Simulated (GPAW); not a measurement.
# Optical spectrum of BN, level by level

Aim: to see which settings the spectrum of BN depends on, and what each costs. The cell comes from an older database entry, whose edges can differ from later determinations, mostly by under a per cent.

Main program and level: GPAW 26.7.0; DFT, PBE, plane-wave PAW (GPAW data sets), scalar-relativistic, RPA, optical limit.

The database entry behind the starting cell has ideal inner coordinates that were not refined, so it need not match the best structure at ambient conditions.

### Step 1. The starting structure

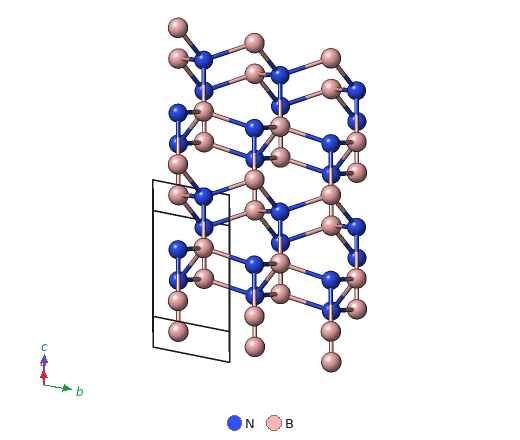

Start, viewed from a free direction; nitrogen blue, boron pink. 2×3×2 cells are drawn. Some periodic images of atoms are drawn too.

As a file:

```cif
data_structure
_symmetry_space_group_name_H-M 'P6_3mc'
_symmetry_Int_Tables_number 186
_cell_length_a 2.5360
_cell_length_b 2.5360
_cell_length_c 4.1990
_cell_angle_alpha 90.000
_cell_angle_beta 90.000
_cell_angle_gamma 120.000
_cell_volume 23.39
loop_
_atom_site_label
_atom_site_type_symbol
_atom_site_symmetry_multiplicity
_atom_site_Wyckoff_symbol
_atom_site_fract_x
_atom_site_fract_y
_atom_site_fract_z
_atom_site_occupancy
N1 N 2 b 0.33333 0.66667 0.87500 1
B1 B 2 b 0.33333 0.66667 0.50000 1
```

### Step 2. Ground state

First the ground state: is it a metal or has it a gap?

This step: DFT, PBE, plane-wave PAW (GPAW data sets), scalar-relativistic, ground state (GPAW 26.7.0).

File gs.py:

```python
from ase import Atoms
from ase.dft.bandgap import bandgap
from gpaw import GPAW, PW, FermiDirac

atoms = Atoms(['N', 'N', 'B', 'B'],
              cell=[[2.536000000002, 0.000000000000, 0.000000000000],
                    [-1.268000000001, 2.196240423999, 0.000000000000],
                    [0.000000000000, 0.000000000000, 4.199000000000]],
              scaled_positions=[[0.333333333333, 0.666666666667, 0.875000000000],
                                [0.666666666667, 0.333333333333, 0.375000000000],
                                [0.333333333333, 0.666666666667, 0.500000000000],
                                [0.666666666667, 0.333333333333, 0.000000000000]],
              pbc=[True, True, True])
atoms.calc = GPAW(mode=PW(500), xc='PBE', kpts={'size': (10, 10, 5), 'gamma': True},
                  occupations=FermiDirac(0.05), maxiter=150, txt='gs.txt')
print('energy (eV)', atoms.get_potential_energy())
print('Fermi level (eV)', atoms.calc.get_fermi_level())
print('valence electrons', atoms.calc.get_number_of_electrons())
print('gap (eV)', bandgap(atoms.calc, output=None)[0])
print('direct gap (eV)', bandgap(atoms.calc, direct=True, output=None)[0])
atoms.calc.write('gs.gpw')
```

Run with:

```console
> OMP_NUM_THREADS=1 python gs.py
```

Numbers of over 12 decimals in the logs are rounded to 6 here.

What it wrote:

```text
__  _  _
 | _ |_)|_||  |
 |__||  | ||/\| - 26.7.0

Versions:
  Python: 3.12.14
  ASE:    3.29.0
  Numpy:  2.5.5
  Scipy:  1.18.1
  Libxc:  7.0.0

Input parameters:
  mode=PW(ecut=500.0),
  kpts=MonkhorstPack(size=(10, 10, 5), gamma=True),
  maxiter=150,
  occupations=Occupations(name='fermi-dirac', width=0.05, fixmagmom=False),
  xc=XC(name='PBE')

Diagonalizing LCAO Hamiltonian
Converting LCAO to pw mode

        N
[...]
|         12 |        21.299 |     0.000 |
|         13 |        22.437 |     0.000 |

Gap: 5.356 eV
Transition (v -> c):
  (s=0, k=0, n=7, [0.00, 0.00, 0.00]) -> (s=0, k=39, n=8, [0.40, 0.30, 0.00])
Direct/indirect transitions are different
Direct gap: 8.317 eV
Transition at: (s=0, k=5, n=7, [0.10, 0.00, 0.00])

--- standard output ---
energy (eV) -33.687694
Fermi level (eV) 13.416892
valence electrons 16.0
gap (eV) 5.355528
direct gap (eV) 8.316865
[key lines of the parts left out:]
Converged in 8 steps
Free energy:     -33.687694
dipole moment: (0.000000, 0.000000, -4.425698)  # |e|*Ang
```

It took 11 s on 1 thread of Arm Neoverse V1, shared host; peak memory 0.14 GiB.

Read-outs, printed or worked out from the files:

| Property | Result |
| --- | --- |
| energy | -33.69 eV |
| Fermi energy | 13.42 eV |
| gap on the k-mesh | 5.356 eV |
| direct gap on the mesh | 8.317 eV |
| electrons | 16 |

There is a gap, 5.36 eV on this mesh (points off the mesh can give less), so no carriers' term is needed.

### Step 3. Bands for the response

The response needs many more empty bands than the density does.

This step: DFT, PBE, plane-wave PAW (GPAW data sets), scalar-relativistic, bands at fixed density (GPAW 26.7.0).

File nscf.py:

```python
from ase.dft.bandgap import bandgap
from gpaw import GPAW, FermiDirac

calc = GPAW('gs.gpw').fixed_density(kpts={'size': (14, 14, 8), 'gamma': True}, nbands=29, convergence={'bands': 23},
                                    occupations=FermiDirac(0.001), txt='nscf.txt')
print('gap (eV)', bandgap(calc, output=None)[0])
print('direct gap (eV)', bandgap(calc, direct=True, output=None)[0])
print('top band over the Fermi level (eV)', min(calc.get_eigenvalues(kpt=k)[22] for k in range(len(calc.get_ibz_k_points()))) - calc.get_fermi_level())
calc.write('full.gpw', mode='all')
```

Run with:

```console
> OMP_NUM_THREADS=1 python nscf.py
```

What it wrote:

```text
Diagonalizing LCAO Hamiltonian
Converting LCAO to pw mode
convergence criteria:
- Maximum integral of absolute [eigenst]ate change: 4e-08 eV^2 / valence electron
maximum number of iterations: 150

SCF iterations
|iter     |      energy | eigst |  dens |
|iter:   1||             | +2.65 |       |
|iter:   2||             | +1.04 |       |
|iter:   3||             | -0.80 |       |
|iter:   4||             | -2.33 |       |
|iter:   5||             | -4.02 |       |
|iter:   6||             | -5.42 |       |
|iter:   7||             | -6.99 |       |
|iter:   8||             | -7.92c|       |
SCF steps: 8
  __  _  _
 | _ |_)|_||  |
 |__||  | ||/\| - 26.7.0

Versions:
  Python: 3.12.14
  ASE:    3.29.0
  Numpy:  2.5.5
  Scipy:  1.18.1
  Libxc:  7.0.0

Input parameters:
  mode=PW(ecut=500.0),
  convergence={'bands': 23},
  gpts=array([14, 14, 24]),
  kpts=MonkhorstPack(size=(14, 14, 8), gamma=True),
  maxiter=150,
  nbands=29,
  occupations=Occupations(name='fermi-dirac', width=0.001, fixmagmom=False),
  parallel={},
  xc=XC(name='PBE')

--- standard output ---
gap (eV) 5.263163
direct gap (eV) 8.320978
top band over the Fermi level (eV) 23.493086
```

Run time: 47 s. Hardware: 1 thread; peak memory 0.2 GiB.

This step gave:

| Property | Result |
| --- | --- |
| gap on the k-mesh | 5.263 eV |
| direct gap on the mesh | 8.321 eV |

### Step 4. Dielectric function, RPA

Local fields let the induced charge screen the field inside the cell, which as a rule lowers ε, most along directions where the density is uneven.

This step: DFT, PBE, plane-wave PAW (GPAW data sets), scalar-relativistic, RPA, optical limit (GPAW 26.7.0).

File df.py:

```python
from gpaw.response.df import DielectricFunction

df = DielectricFunction('full.gpw', frequencies={'type': 'nonlinear', 'domega0': 0.03, 'omega2': 8},
                        ecut=60,
                        eta=0.15,
                        nbands=23,
                        txt='df.txt')
for direction in ['x', 'z']:
    df.get_dielectric_function(xc='RPA', direction=direction, filename=f'df_{direction}.csv')
```

Run with:

```console
> OMP_NUM_THREADS=1 python df.py
```

What it wrote:

```text
Using integrator: PointIntegrator
NonLinearFrequencyDescriptor(from 0.000 to 55.685 eV, 479 points)
Nonperiodic BCs:  [False False False]
Using integrator: PointIntegrator
NonLinearFrequencyDescriptor(from 0.000 to 55.685 eV, 479 points)
Nonperiodic BCs:  [False False False]

Calculating chi0 body with:
    Ground state adapter containing:
    Number of spins: 1
    Number of kpoints: 1568
    Number of irreducible kpoints: 168
    Number of completely occupied states: 8
    Number of partially occupied states: 8

    Linear response parametrization:
    q_c: [0.0, 0.0, 0.0]
[...]
Calculating chi0 optical extensions with:
    Ground state adapter containing:
    Number of spins: 1
    Number of kpoints: 1568
    Number of irreducible kpoints: 168
    Number of completely occupied states: 8
    Number of partially occupied states: 8

    Linear response parametrization:
    Number of frequency points: 479
    Planewave cutoff: 60.0
    Number of bands: 23
    Number of planewaves: 23
    Broadening (eta): 0.15
Integrating chi0 head and wings.

Symmetries of q_c:
    Direct symmetries (Uq -> q): 6
    Indirect symmetries (TUq -> q): 6
In total 12 allowed symmetries.

168 groups of equivalent kpoints. 89.285714% reduction.

Integral kind: spectral function wings
```

Run time: 8.5 s. Hardware: 1 thread; peak memory 0.21 GiB.

This step gave:

- electronic dielectric constant ε∞, mean over x, y and z (by symmetry where fewer were run): 4.516
- main peak of Im epsilon, first axis: 11.34 eV

The Im ε has structure finer than the step of the table below, so its rows give means over 1 eV, whole bins alone (the curve runs from 0 to 21.9 eV). Peaks (eV: height): E ∥ x 11.3: 13.7; E ∥ z 10.4: 12.7, 13.4: 8.83.

Values under the direct gap are tails of Lorentzian lines. Table of Im ε by photon energy; means over each step:

| photon energy (eV) | E ∥ x | E ∥ z |
| --- | --- | --- |
| 1 | 0.00652 | 0.00749 |
| 2 | 0.0136 | 0.0157 |
| 3 | 0.0221 | 0.0257 |
| 4 | 0.0330 | 0.0390 |
| 5 | 0.0485 | 0.0587 |
| 6 | 0.0728 | 0.0918 |
| 7 | 0.118 | 0.161 |
| 8 | 0.252 | 0.460 |
| 9 | 1.14 | 3.16 |
| 10 | 5.21 | 9.10 |
| 11 | 11.9 | 11.3 |
| 12 | 10.8 | 8.21 |
| 13 | 7.68 | 7.57 |
| 14 | 7.18 | 7.33 |
| 15 | 5.97 | 5.19 |
| 16 | 3.95 | 3.95 |
| 17 | 3.00 | 2.80 |
| 18 | 2.46 | 1.92 |
| 19 | 1.96 | 1.56 |
| 20 | 1.57 | 1.59 |
| 21 | 1.38 | 1.43 |

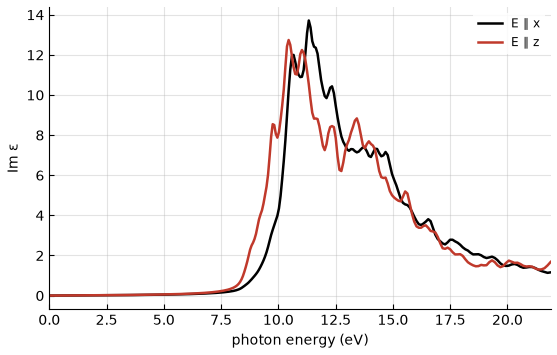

Im ε, plotted against photon energy.

### Step 5. ALDA kernel

ALDA on top of RPA lets exchange and correlation respond too.

This step: DFT, PBE, plane-wave PAW (GPAW data sets), scalar-relativistic, linear-response TDDFT with the ALDA kernel, optical limit (GPAW 26.7.0).

df.py, as its differences from that of step 4:

```diff
@@ -8,2 +8,2 @@
 for direction in ['x', 'z']:
-    df.get_dielectric_function(xc='RPA', direction=direction, filename=f'df_{direction}.csv')
+    df.get_dielectric_function(xc='ALDA', direction=direction, filename=f'df_{direction}.csv')
```

Run with:

```console
> OMP_NUM_THREADS=1 python df.py
```

What it wrote:

```text
Using integrator: PointIntegrator
NonLinearFrequencyDescriptor(from 0.000 to 55.685 eV, 479 points)
Nonperiodic BCs:  [False False False]
Using integrator: PointIntegrator
NonLinearFrequencyDescriptor(from 0.000 to 55.685 eV, 479 points)
Nonperiodic BCs:  [False False False]

Calculating chi0 body with:
    Ground state adapter containing:
    Number of spins: 1
    Number of kpoints: 1568
    Number of irreducible kpoints: 168
    Number of completely occupied states: 8
    Number of partially occupied states: 8

    Linear response parametrization:
    q_c: [0.0, 0.0, 0.0]
[...]
Calculating chi0 optical extensions with:
    Ground state adapter containing:
    Number of spins: 1
    Number of kpoints: 1568
    Number of irreducible kpoints: 168
    Number of completely occupied states: 8
    Number of partially occupied states: 8

    Linear response parametrization:
    Number of frequency points: 479
    Planewave cutoff: 60.0
    Number of bands: 23
    Number of planewaves: 23
    Broadening (eta): 0.15
Integrating chi0 head and wings.

Symmetries of q_c:
    Direct symmetries (Uq -> q): 6
    Indirect symmetries (TUq -> q): 6
In total 12 allowed symmetries.

168 groups of equivalent kpoints. 89.285714% reduction.

Integral kind: spectral function wings
```

The job ended after 10 s (1 thread; peak memory 0.27 GiB).

Numbers from this step:

```
electronic dielectric constant ε∞, mean over x, y and z (by symmetry where fewer were run) : 4.574
main peak of Im epsilon, first axis                                                        : 11.33 eV
```

The runs together, line E ∥ x. Table of Im ε, E ∥ x by photon energy; read off at these points:

| photon energy (eV) | base run | ALDA kernel |
| --- | --- | --- |
| 0.0 | 0 | 0 |
| 1.0 | 0.00650 | 0.00666 |
| 2.0 | 0.0136 | 0.0139 |
| 3.0 | 0.0220 | 0.0226 |
| 4.0 | 0.0328 | 0.0337 |
| 5.0 | 0.0481 | 0.0494 |
| 6.0 | 0.0721 | 0.0741 |
| 7.0 | 0.116 | 0.119 |
| 8.0 | 0.226 | 0.232 |
| 9.0 | 1.04 | 1.06 |
| 10.0 | 4.21 | 4.40 |
| 10.7 | 11.8 | 12.3 |
| 11.0 | 10.9 | 11.4 |
| 11.3 | 13.5 | 13.9 |
| 12.0 | 10.1 | 10.3 |
| 13.0 | 7.29 | 7.42 |
| 14.0 | 6.93 | 7.05 |
| 15.0 | 5.94 | 5.92 |
| 16.0 | 3.79 | 3.78 |
| 17.0 | 2.78 | 2.76 |
| 18.0 | 2.46 | 2.41 |
| 19.0 | 1.91 | 1.88 |
| 20.0 | 1.49 | 1.47 |
| 21.0 | 1.43 | 1.38 |

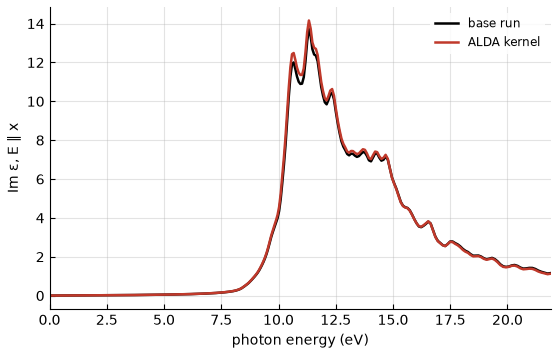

Im ε, E ∥ x, plotted against photon energy.

ε∞ goes from 4.52 to 4.57 and the main peak stays at 11.3 eV, at about the same cost with the bands' step included (this step alone took 10 s, against 8.5 s).

### Step 6. What came out

| Item | Value |
| --- | --- |
| electronic dielectric constant ε∞, mean over x, y and z (by symmetry where fewer were run) (RPA) | 4.52 |
| main peak of Im epsilon, first axis | 11.3 eV |

In words: ε∞ moves in “ALDA kernel” (+1 %). On the mesh the gap is 5.26 eV and the least direct gap 8.32 eV, so on this mesh the band edges lie at different points. In the base spectrum excitons and phonon-assisted transitions are missing; PBE gaps are as a rule too small, which pulls the onset down and ε∞ up. The sum runs over mesh points, so small or evenly spaced maxima can still be ripples of the mesh. The mesh misses the corner K of the hexagonal zone, so gaps read from it can be too wide where band edges lie there.

[Machine, clock and banner lines and Python warnings are left out of the logs.]

[Logs are printed without paths, hosts, clocks, repeated set-up lines and the standing remarks that a program may print on its own settings, such as how far it seeks lower states.]

[Hosts, paths, dates, database ids (printed as entryN), source tags and the programs' standing remarks are cut or masked in the printed files.]
